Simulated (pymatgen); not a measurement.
# Neutron powder lines of LaBiS₂O

LaBiS₂O is tetragonal, space group P4/nmm (No. 129). What is shown is a simulation from the crystal structure: neutrons of 1.5402 Å, from 10° to 65°, kinematic theory, B factors of 0.8 to 1.6 Å². Lines under 1 % of the strongest are left out.

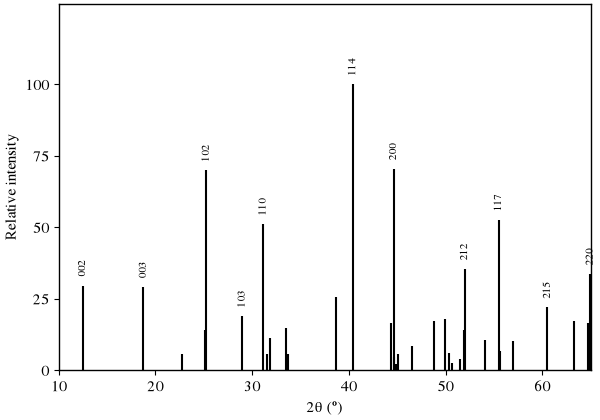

## Questions

1. (200) stands at 44.64° and (002) at 12.48°. What are a and c of this tetragonal cell?
2. Which spacing of lattice planes gives the strongest line?
3. Where would the line at 18.76° stand with neutrons of 2.4 Å?

## Answers

1. (200) gives a = d√(h² + k²) = 2.028 × 2.000 = 4.06 Å; (002) gives c = 2d = 2 × 7.087 = 14.17 Å.
2. d = λ / (2 sin θ) = 1.5402 / (2 × sin 20.210°) = 2.229 Å; the planes are (114).
3. The spacing stays at 4.724 Å, so sin θ = 2.4 / (2 × 4.724) = 0.2540 and 2θ = 29.4°.

Measured cost: 1.6 s on 1 thread of Arm Neoverse V1, shared host (pymatgen, neutron powder pattern, LaBiS2O).
